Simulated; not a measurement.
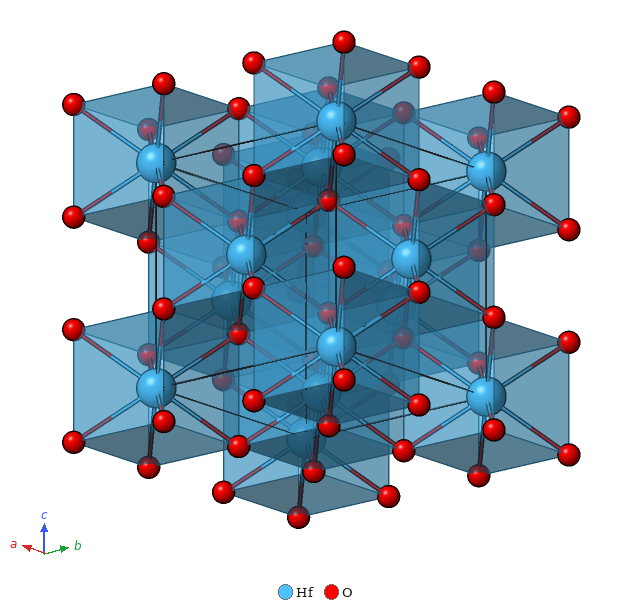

This polyhedral model is shown from a general direction. Atoms at the boundary of the conventional unit cell (the box) are drawn once for each face, edge or corner they touch. Some neighbours outside the box are added.

HfO$_{2}$, space group Fm-3m (No. 225), a = 5.06 Å, b = 5.06 Å, c = 5.06 Å, α = 90.00°, β = 90.00°, γ = 90.00°.

Setup: DFT r2SCAN, scalar-relativistic, plane waves, PAW; 500 eV cutoff, k-points about 0.27 Å⁻¹ apart, Gaussian smearing of 0.02 eV, no spin polarisation.

Q: Metal or not?

A: An insulator at this level, with a gap of 4.30 eV.

Q: Which way would the volume go on relaxing?

A: The computed pressure is 0.0 GPa, close to zero.

Starting structure: a structure listed in the Materials Project, with elements exchanged, so it need not be a known form of the compound. Earlier steps of the study may have refined or changed the cell and positions. A calculation with the program used it as input.

Timing: the run behind this (3 atoms in its input, 2 SCF iterations) needed 4 s of wall time on one thread of Intel Xeon Platinum 8488C (Sapphire Rapids), with a peak memory of 0.46 GiB. The host was shared, so the time is rough. The program was a development build.
